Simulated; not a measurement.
# CsMg3: a listed cell, distorted in several ways

Aim: see how energy, forces, stress and gap of CsMg3 answer to further strains and shifts, swapped elements, distortions that keep the symmetry. Nothing is relaxed unless a step says so.

Computed with an electronic-structure code (DFT PBEsol, scalar-relativistic, plane waves, PAW, unless a step's input says otherwise).

## 1. Starting point

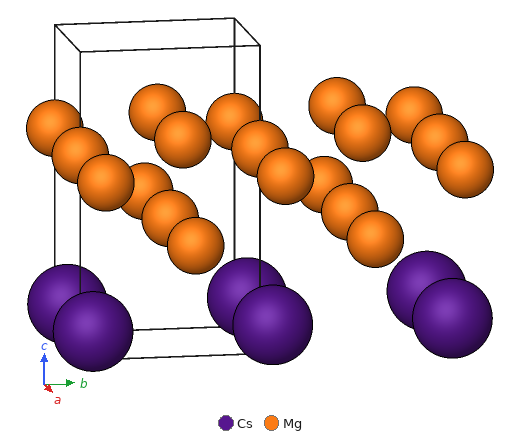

The starting structure, seen slightly off an axis (caesium purple, magnesium orange). 2×2×1 cells are drawn. Atoms on the faces are drawn again on the opposite ones.

Coordinates:

```
CELL_PARAMETERS angstrom
3.75260 0.00000 0.00000
0.00000 4.90076 0.00000
0.00000 0.00000 8.43452
ATOMIC_POSITIONS crystal
Cs 0.50000 0.00000 0.13759
Mg 0.00000 0.00000 0.66419
Mg 0.00000 0.50000 0.44918
Mg 0.50000 0.50000 0.74904
```

The structure comes from the Materials Project (structure only).

## 2. A distortion that keeps the symmetry

What differs from the listed cell: strain xx, yy, zz, yz, xz, xy = +4.1, -2.3, -1.4, +0.0, +0.0, +0.0 %; atoms moved by 0.03 Å root mean square, at most 0.04 Å.

Input file input.yaml:

```yaml
crystal:
  lattice:
    - [3.9078492275, 0.0, 0.0]
    - [0.0, 4.7878925663, 0.0]
    - [0.0, 0.0, 8.3144094779]
  atoms:
    - { symbol: Cs, position: [0.5, 0.0, 0.1410553788] }
    - { symbol: Mg, position: [0.0, 0.0, 0.6672249655] }
    - { symbol: Mg, position: [0.0, 0.5, 0.4438956027] }
    - { symbol: Mg, position: [0.5, 0.5, 0.747824053] }
basis:
  ecutwfc: 420
kpoints:
  mp_grid: { grid: [12, 10, 6] }
hamiltonian:
  xc: pbesol
scf:
  occupations: { method: gaussian, width: 0.1 }
output:
  forces: true
  stress: true
  eigenvalues: true
  populations: true
```

The run is started by

```
$ dft run input.yaml --threads 1 --pin off --max-ram 1331MiB --backend cpu --events-out ev --progress --plain --runs-dir out
```

Log, cut to the lines that bear on the results:

```text
Warning: RAYON_NUM_THREADS=1 ignored (pool sized by the plan → 1); use --threads N
[...]
Pseudopotentials: kind: paw
Pseudopotential: Cs, paw, valence charge 9, recommended cutoff 420 eV (normal), Cs.paw
Pseudopotential: Mg, paw, valence charge 10, recommended cutoff 420 eV (normal), Mg.paw
Functional definition: PBEsol
[...]
Crystal: 4 atoms, lattice volume = 155.566 Å³
Basis set: ecut = 420 eV, 3051 PW (Γ), exchange–correlation on 54×72×120 points (8 copies of the dense FFT grid, shifted against one another)
Bands: 24, of which v1, the nominal top of the filled ones, is band 20 counted from 1 (19 counted from 0)
Symmetry: 4 space group operations
Space group: Pmm2 (ITA 25), of the structure as read, at distance tolerance 5.4e-5 Å
k-points: 168 of 720 (time reversal used)
[...]
SCF iter   1: F=—  HF=-11320.882543 eV  |F-HF|=—  |Δ(HF+E_count)|=         —  Δρ=2.05e-3  dr2=3.94e-2  ethr=1.77e-3  ⟨swp⟩=6.5  Hψ=19609  notcnv=0
[...]
SCF iter   7: F=-11320.875314 eV  HF=-11320.875314 eV  |F-HF|=1.03e-8  |Δ(HF+E_count)|=   5.30e-8  Δρ=4.78e-6  dr2=7.83e-8  ethr=2.56e-10  ⟨swp⟩=7.7  Hψ=19089  notcnv=0
[...]
SCF converged after 7 iterations
Free energy (F): -11320.875314 eV
[...]
E sigma→0 (E₀):  -11320.869752 eV
Entropy (-TS):   -0.011124 eV (-2.781 meV/atom)
Fermi energy:    4.129201 eV
[...]
--- Forces (eV/Å), atoms counted from 1 ---
  atom   1  Cs     0.00000000    -0.00000000    -0.04187293
  atom   2  Mg    -0.00000000     0.00000000     0.08824257
  atom   3  Mg    -0.00000000     0.00000000     0.09381678
  atom   4  Mg     0.00000000     0.00000000    -0.14020294
[...]
--- Stress (GPa, compression-positive) ---
       -1.717797       0.000000       0.000000
        0.000000       0.740844       0.000000
        0.000000       0.000000      -0.449909
  P = ⅓ Tr σ = -0.4756 GPa (-4.756 kbar)
--- Band table (eV; the first three rows and the last of 168) ---
  k-point 0: bands = ["-71.9032", "-71.8634", "-71.7441", "-38.8700", "-38.8391", "-38.8298", "-38.8097", "-38.8076", "-38.8069", "-38.6982", "-38.6854", "-38.6747", "-19.0348", "-5.8769", "-5.7479", "-5.3059", "-1.2992", "1.9365", "2.9501", "4.6352", "5.3114", "6.0952", "6.4410", "7.0487"]
[...]
--- Löwdin populations: 4 sites ---
  site symbol       q [e]
     0     Cs      8.9319
     1     Mg      9.5569
     2     Mg      9.6011
     3     Mg      9.5533
  spilling = 0.034790 (of n_electrons = 39.000000)
```

Wall time 32 s (1 thread of an x86-64 CPU, shared host); peak memory 0.79 GiB.

Site by site:

```tsv
atom	Löwdin electrons
Cs1	8.93
Mg2	9.56
Mg3	9.60
Mg4	9.55
```

The Löwdin counts miss 1.36 of the 39 electrons, which the atomic orbitals do not span, so they are no charges.

## 3. A change within the space group

What differs from the listed cell: strain xx, yy, zz, yz, xz, xy = +8.1, +1.3, +3.0, +0.0, +0.0, +0.0 %; atoms moved by 0.15 Å root mean square, at most 0.16 Å.

Input file input.yaml:

```yaml
crystal:
  lattice:
    - [4.0582535958, 0.0, 0.0]
    - [0.0, 4.9653979848, 0.0]
    - [0.0, 0.0, 8.6851908452]
  atoms:
    - { symbol: Cs, position: [0.5, 0.0, 0.1548413614] }
    - { symbol: Mg, position: [0.0, 0.0, 0.6457460312] }
    - { symbol: Mg, position: [0.0, 0.5, 0.4320751953] }
    - { symbol: Mg, position: [0.5, 0.5, 0.7673374121] }
basis:
  ecutwfc: 420
kpoints:
  mp_grid: { grid: [12, 10, 6] }
hamiltonian:
  xc: pbesol
scf:
  occupations: { method: gaussian, width: 0.1 }
output:
  forces: true
  stress: true
  eigenvalues: true
```

The run is started by

```
$ dft run input.yaml --threads 1 --pin off --max-ram 1331MiB --backend cpu --events-out ev --progress --plain --runs-dir out
```

Log, cut to the lines that bear on the results:

```text
Warning: RAYON_NUM_THREADS=1 ignored (pool sized by the plan → 1); use --threads N
[...]
[... 4 set-up lines as earlier in the session ...]
[...]
Crystal: 4 atoms, lattice volume = 175.014 Å³
Basis set: ecut = 420 eV, 3401 PW (Γ), exchange–correlation on 60×72×120 points (8 copies of the dense FFT grid, shifted against one another)
Bands: 24, of which v1, the nominal top of the filled ones, is band 20 counted from 1 (19 counted from 0)
[... 1 set-up line as earlier in the session ...]
Space group: Pmm2 (ITA 25), of the structure as read, at distance tolerance 5.6e-5 Å
k-points: 168 of 720 (time reversal used)
[...]
SCF iter   1: F=—  HF=-11320.629195 eV  |F-HF|=—  |Δ(HF+E_count)|=         —  Δρ=2.28e-3  dr2=6.82e-2  ethr=1.77e-3  ⟨swp⟩=6.6  Hψ=19684  notcnv=0
[...]
SCF iter   8: F=-11320.617270 eV  HF=-11320.617270 eV  |F-HF|=1.38e-9  |Δ(HF+E_count)|=   1.91e-8  Δρ=2.32e-6  dr2=2.06e-8  ethr=2.56e-10  ⟨swp⟩=6.5  Hψ=16944  notcnv=0
[...]
SCF converged after 8 iterations
Free energy (F): -11320.617270 eV
[...]
E sigma→0 (E₀):  -11320.610598 eV
Entropy (-TS):   -0.013343 eV (-3.336 meV/atom)
Fermi energy:    3.384372 eV
[...]
--- Forces (eV/Å), atoms counted from 1 ---
  atom   1  Cs     0.00000000     0.00000000    -0.11181226
  atom   2  Mg     0.00000000     0.00000000     0.18826246
  atom   3  Mg     0.00000000     0.00000000     0.37694570
  atom   4  Mg     0.00000000     0.00000000    -0.45341073
[...]
--- Stress (GPa, compression-positive) ---
       -2.532983       0.000000       0.000000
        0.000000      -0.738422       0.000000
        0.000000       0.000000      -1.699590
  P = ⅓ Tr σ = -1.6570 GPa (-16.570 kbar)
--- Band table (eV; the first three rows and the last of 168) ---
[... band rows left out ...]
[...]
```

Run time: 35 s. Hardware: 1 thread of an x86-64 CPU, shared host; peak memory 0.86 GiB.

## 4. A distortion of lower symmetry

The change: strain xx, yy, zz, yz, xz, xy = +5.9, +4.4, +4.5, -0.2, -0.1, +0.3 %; atoms moved by 0.10 Å root mean square, at most 0.14 Å.

Input file input.yaml:

```yaml
crystal:
  lattice:
    - [3.9754711516, 0.0120458588, -0.003715078]
    - [0.01573143, 5.117419467, -0.0103405973]
    - [-0.0083501718, -0.0177968309, 8.8103590775]
  atoms:
    - { symbol: Cs, position: [0.4903586949, 0.0081926119, 0.1444339371] }
    - { symbol: Mg, position: [0.0047034006, 0.0077375801, 0.6634622245] }
    - { symbol: Mg, position: [-0.0111389318, 0.4732367877, 0.4521843214] }
    - { symbol: Mg, position: [0.5160741714, 0.5108309798, 0.7399207026] }
basis:
  ecutwfc: 420
kpoints:
  mp_grid: { grid: [10, 8, 4] }
hamiltonian:
  xc: pbesol
scf:
  occupations: { method: gaussian, width: 0.1 }
output:
  forces: true
  stress: true
  eigenvalues: true
```

The run is started by

```
$ dft run input.yaml --threads 1 --pin off --max-ram 1331MiB --backend cpu --events-out ev --progress --plain --runs-dir out
```

Log, cut to the lines that bear on the results:

```text
Warning: RAYON_NUM_THREADS=1 ignored (pool sized by the plan → 1); use --threads N
[...]
[... 4 set-up lines as earlier in the session ...]
[...]
Crystal: 4 atoms, lattice volume = 179.237 Å³
Basis set: ecut = 420 eV, 3541 PW (Γ), exchange–correlation on 54×72×120 points (8 copies of the dense FFT grid, shifted against one another)
Bands: 24, of which v1, the nominal top of the filled ones, is band 20 counted from 1 (19 counted from 0)
Symmetry: 1 space group operations
Space group: P1 (ITA 1), of the structure as read, at distance tolerance 5.6e-5 Å
k-points: 164 of 320 (time reversal used)
[...]
SCF iter   1: F=—  HF=-11320.739844 eV  |F-HF|=—  |Δ(HF+E_count)|=         —  Δρ=1.99e-3  dr2=4.95e-2  ethr=1.77e-3  ⟨swp⟩=6.5  Hψ=19320  notcnv=0
[...]
SCF iter   7: F=-11320.731592 eV  HF=-11320.731592 eV  |F-HF|=1.31e-8  |Δ(HF+E_count)|=   7.38e-8  Δρ=3.22e-6  dr2=4.14e-8  ethr=2.56e-10  ⟨swp⟩=7.2  Hψ=16911  notcnv=0
[...]
SCF converged after 7 iterations
Free energy (F): -11320.731592 eV
[...]
E sigma→0 (E₀):  -11320.725381 eV
Entropy (-TS):   -0.012423 eV (-3.106 meV/atom)
Fermi energy:    3.232715 eV
[...]
--- Forces (eV/Å), atoms counted from 1 ---
  atom   1  Cs    -0.00476647    -0.06137832    -0.02533880
  atom   2  Mg     0.02668572    -0.15826795     0.08372579
  atom   3  Mg     0.04457872     0.24090688     0.09328159
  atom   4  Mg    -0.06650014    -0.02125415    -0.15168509
[...]
--- Stress (GPa, compression-positive) ---
       -1.854554      -0.054636      -0.121811
       -0.054636      -1.515784      -0.161386
       -0.121811      -0.161386      -1.595901
  P = ⅓ Tr σ = -1.6554 GPa (-16.554 kbar)
--- Band table (eV; the first three rows and the last of 164) ---
[... band rows left out ...]
[...]
```

Wall time 36 s (1 thread of an x86-64 CPU, shared host); peak memory 0.86 GiB.

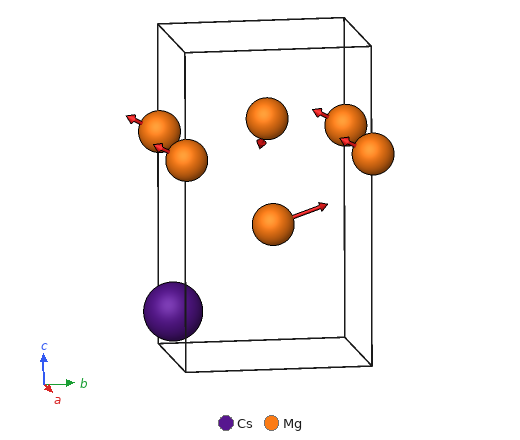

The distorted cell with the forces as red arrows; the longest stands for 0.26 eV/Å.

## 5. A distortion that keeps the symmetry

The change: strain xx, yy, zz, yz, xz, xy = +7.1, -2.1, +6.8, +0.0, +0.0, +0.0 %; atoms moved by 0.06 Å root mean square, at most 0.10 Å.

Input file input.yaml:

```yaml
crystal:
  lattice:
    - [4.019038884, 0.0, 0.0]
    - [0.0, 4.7994093452, 0.0]
    - [0.0, 0.0, 9.0049433847]
  atoms:
    - { symbol: Cs, position: [0.5, 0.0, 0.1341167855] }
    - { symbol: Mg, position: [0.0, 0.0, 0.6603158338] }
    - { symbol: Mg, position: [0.0, 0.5, 0.4614663836] }
    - { symbol: Mg, position: [0.5, 0.5, 0.744100997] }
basis:
  ecutwfc: 420
kpoints:
  mp_grid: { grid: [12, 10, 6] }
hamiltonian:
  xc: pbesol
scf:
  occupations: { method: gaussian, width: 0.1 }
output:
  forces: true
  stress: true
  eigenvalues: true
  populations: true
```

The run is started by

```
$ dft run input.yaml --threads 1 --pin off --max-ram 1331MiB --backend cpu --events-out ev --progress --plain --runs-dir out
```

Log, cut to the lines that bear on the results:

```text
Warning: RAYON_NUM_THREADS=1 ignored (pool sized by the plan → 1); use --threads N
[...]
[... 4 set-up lines as earlier in the session ...]
[...]
Crystal: 4 atoms, lattice volume = 173.696 Å³
Basis set: ecut = 420 eV, 3371 PW (Γ), exchange–correlation on 54×72×128 points (8 copies of the dense FFT grid, shifted against one another)
Bands: 24, of which v1, the nominal top of the filled ones, is band 20 counted from 1 (19 counted from 0)
[... 2 set-up lines as earlier in the session ...]
k-points: 168 of 720 (time reversal used)
[...]
SCF converged after 8 iterations
Free energy (F): -11320.731242 eV
[...]
E sigma→0 (E₀):  -11320.724752 eV
Entropy (-TS):   -0.012979 eV (-3.245 meV/atom)
Fermi energy:    3.447736 eV
[...]
--- Forces (eV/Å), atoms counted from 1 ---
  atom   1  Cs     0.00000000    -0.00000000     0.05273347
  atom   2  Mg    -0.00000000     0.00000000     0.24113128
  atom   3  Mg     0.00000000     0.00000000    -0.12531952
  atom   4  Mg     0.00000000     0.00000000    -0.16854580
[...]
--- Stress (GPa, compression-positive) ---
       -1.949704       0.000000      -0.000000
        0.000000      -0.119035       0.000000
       -0.000000       0.000000      -1.447290
  P = ⅓ Tr σ = -1.1720 GPa (-11.720 kbar)
--- Band table (eV; the first three rows and the last of 168) ---
[... band rows left out ...]
[...]
--- Löwdin populations: 4 sites ---
  site symbol       q [e]
     0     Cs      8.8923
     1     Mg      9.5628
     2     Mg      9.6120
     3     Mg      9.5793
  spilling = 0.034707 (of n_electrons = 39.000000)
```

Run time: 37 s. Hardware: 1 thread of an x86-64 CPU, shared host; peak memory 0.84 GiB.

Site by site:

```tsv
atom	Löwdin electrons
Cs1	8.89
Mg2	9.56
Mg3	9.61
Mg4	9.58
```

The Löwdin counts miss 1.35 of the 39 electrons, which the atomic orbitals do not span, so they are no charges.

## 6. One element swapped, cell strained: Cs → Rb, first probe

What differs from the listed cell: Rb takes all sites of Cs, and lengths are scaled by 0.978 as a first guess of the size; strain xx, yy, zz, yz, xz, xy = +6.1, +3.9, -1.0, +0.0, +0.0, +0.0 %; atoms moved by 0.15 Å root mean square, at most 0.25 Å.

Input file input.yaml:

```yaml
crystal:
  lattice:
    - [3.8963628948, 0.0, 0.0]
    - [0.0, 4.9806621015, 0.0]
    - [0.0, 0.0, 8.1696506826]
  atoms:
    - { symbol: Rb, position: [0.5, 0.0, 0.1673399987] }
    - { symbol: Mg, position: [0.0, 0.0, 0.6503986293] }
    - { symbol: Mg, position: [0.0, 0.5, 0.4468019829] }
    - { symbol: Mg, position: [0.5, 0.5, 0.7354593891] }
basis:
  ecutwfc: 420
kpoints:
  mp_grid: { grid: [6, 4, 2] }
hamiltonian:
  xc: pbesol
scf:
  occupations: { method: gaussian, width: 0.1 }
output:
  forces: true
  stress: true
  eigenvalues: true
```

The run is started by

```
$ dft run input.yaml --threads 1 --pin off --max-ram 1331MiB --backend cpu --events-out ev --progress --plain --runs-dir out
```

Log, cut to the lines that bear on the results:

```text
[...]
SCF converged after 7 iterations
Free energy (F): -8952.072781 eV
[...]
E sigma→0 (E₀):  -8952.064324 eV
Entropy (-TS):   -0.016915 eV (-4.229 meV/atom)
Fermi energy:    3.257503 eV
[...]
--- Forces (eV/Å), atoms counted from 1 ---
  atom   1  Rb     0.00000000     0.00000000    -0.18865930
  atom   2  Mg     0.00000000     0.00000000     0.21591715
  atom   3  Mg     0.00000000     0.00000000    -0.19156428
  atom   4  Mg     0.00000000     0.00000000     0.16426690
[...]
--- Stress (GPa, compression-positive) ---
       -0.864494       0.000000       0.000000
        0.000000      -1.159666       0.000000
        0.000000       0.000000      -0.455243
  P = ⅓ Tr σ = -0.8265 GPa (-8.265 kbar)
--- Band table (eV; the first three rows and the last of 24) ---
  k-point 0: bands = ["-72.8270", "-72.7161", "-72.6321", "-39.7905", "-39.7670", "-39.7515", "-39.6683", "-39.6593", "-39.6488", "-39.5793", "-39.5755", "-39.5733", "-25.0008", "-9.0868", "-9.0827", "-8.9219", "-2.1542", "1.0373", "2.1255", "3.3547", "4.2174", "5.8510", "6.0911", "6.6781"]
[...]
```

Run time: 3.9 s. Hardware: 1 thread of an x86-64 CPU, shared host; peak memory 0.47 GiB.

## 7. One element swapped, cell strained: Cs → Rb

input.yaml: that of step 6 with these lines changed.

```diff
@@ -13,3 +13,3 @@
 kpoints:
-  mp_grid: { grid: [6, 4, 2] }
+  mp_grid: { grid: [12, 8, 6] }
 hamiltonian:
```

The run is started by

```
$ dft run input.yaml --threads 1 --pin off --max-ram 1331MiB --backend cpu --events-out ev --progress --plain --runs-dir out
```

Log, cut to the lines that bear on the results:

```text
Warning: RAYON_NUM_THREADS=1 ignored (pool sized by the plan → 1); use --threads N
[...]
[... 1 set-up line as earlier in the session ...]
Pseudopotential: Rb, paw, valence charge 9, recommended cutoff 420 eV (normal), Rb.paw
[... 2 set-up lines as earlier in the session ...]
[...]
Crystal: 4 atoms, lattice volume = 158.544 Å³
Basis set: ecut = 420 eV, 3143 PW (Γ), exchange–correlation on 54×72×120 points (8 copies of the dense FFT grid, shifted against one another)
Bands: 24, of which v1, the nominal top of the filled ones, is band 20 counted from 1 (19 counted from 0)
[... 2 set-up lines as earlier in the session ...]
k-points: 140 of 576 (time reversal used)
[...]
SCF iter   1: F=—  HF=-8952.000329 eV  |F-HF|=—  |Δ(HF+E_count)|=         —  Δρ=1.65e-3  dr2=1.48e-2  ethr=1.77e-3  ⟨swp⟩=6.4  Hψ=16395  notcnv=0
[...]
SCF iter   7: F=-8951.996794 eV  HF=-8951.996794 eV  |F-HF|=1.77e-8  |Δ(HF+E_count)|=   9.36e-9  Δρ=3.65e-6  dr2=3.66e-8  ethr=2.56e-10  ⟨swp⟩=6.8  Hψ=14557  notcnv=0
[...]
SCF converged after 7 iterations
Free energy (F): -8951.996794 eV
[...]
E sigma→0 (E₀):  -8951.991876 eV
Entropy (-TS):   -0.009836 eV (-2.459 meV/atom)
Fermi energy:    3.238236 eV
[...]
--- Forces (eV/Å), atoms counted from 1 ---
  atom   1  Rb     0.00000000     0.00000000    -0.18007525
  atom   2  Mg     0.00000000     0.00000000     0.20997904
  atom   3  Mg     0.00000000     0.00000000    -0.15942874
  atom   4  Mg     0.00000000     0.00000000     0.12951832
[...]
--- Stress (GPa, compression-positive) ---
       -1.768451       0.000000       0.000000
        0.000000      -0.134330       0.000000
        0.000000       0.000000      -0.559125
  P = ⅓ Tr σ = -0.8206 GPa (-8.206 kbar)
--- Band table (eV; the first three rows and the last of 140) ---
[... band rows left out ...]
[...]
```

Wall time 24 s (1 thread of an x86-64 CPU, shared host); peak memory 0.73 GiB.

## 8. Results

| step | case | energy (meV/atom) | pressure (GPa) | largest force (eV/Å) | gap on the mesh (eV) |
| --- | --- | --- | --- | --- | --- |
| 2 | a distortion that keeps the symmetry | +0.0 | -0.5 | 0.14 | 0.00 |
| 3 | a change within the space group | +64.8 | -1.7 | 0.45 | 0.00 |
| 4 | a distortion of lower symmetry | +36.1* | -1.7 | 0.26 | 0.00 |
| 5 | a distortion that keeps the symmetry | +36.2 | -1.2 | 0.24 | 0.00 |
| 7 | one element swapped, cell strained: Cs → Rb | n/a | -0.8 | 0.21 | 0.00 |

Energies are counted from step 2, with the smearing taken to zero; a star marks another k mesh, which can shift energies by itself, so starred rows don't rank against the others. Other atoms or functionals have another zero of energy (n/a). A gap of 0.00 means none on the mesh at this level.

Among the distorted cells of the listed formula and level the largest force, 0.45 eV/Å, acts on Mg4 in step 3. The distorted cells of the listed formula and level show no gap on the mesh.
